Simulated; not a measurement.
System: La₂O₃, space group P-3m1 (No. 164).

Structure:
```xyz
5
Lattice="3.9745 0.0000 0.0000 -1.9872 3.4420 0.0000 0.0000 0.0000 6.0476" Properties=species:S:1:pos:R:3 pbc="T T T"
La    1.9872    1.1473    4.5613
La    0.0000    2.2947    1.4863
O     1.9872    1.1473    2.1306
O     0.0000    2.2947    3.9170
O     0.0000    0.0000    0.0000
```

Computed with an electronic-structure code: Born effective charges by linear response at the zone centre, in units of the proton charge, Cartesian axes of the given cell; DFT, r2SCAN, plane waves, PAW. Level: r2SCAN, no spin polarisation.

- periodic directions: 3
- potentials: PAW
- wave cutoff: 500 eV
- k mesh: 6×6×4

Describe the result: the mean Born effective charge of each atom. The cases: La 1; La 2; O 1; O 2; O 3.

La 1 and La 2 share the largest size, 4.07 e, and the charges add up to 0.00 e. La 1 and La 2 are equally anisotropic; for La 1: its diagonal components run from 3.85 to 4.18 e.

```
atom  mean Born effective charge (e)  Born charge xx (e)  Born charge zz (e)
La 1                            4.07               4.183               3.853
La 2                            4.07               4.183               3.853
 O 1                           -2.74              -2.825              -2.580
 O 2                           -2.74              -2.825              -2.580
 O 3                           -2.66              -2.717              -2.544
```

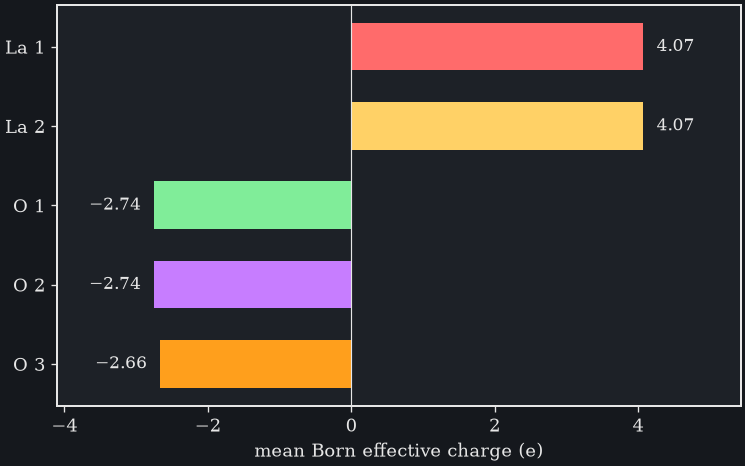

Limits of the calculation: empty bands loosely converged; reference bands not vouched for.

The run behind this (5 atoms in its input) took 56 s of wall time on one NVIDIA H100 GPU, with 2 threads of AMD EPYC 7R13 (Zen 3). The host was shared, so the time is rough. The program was a development build.
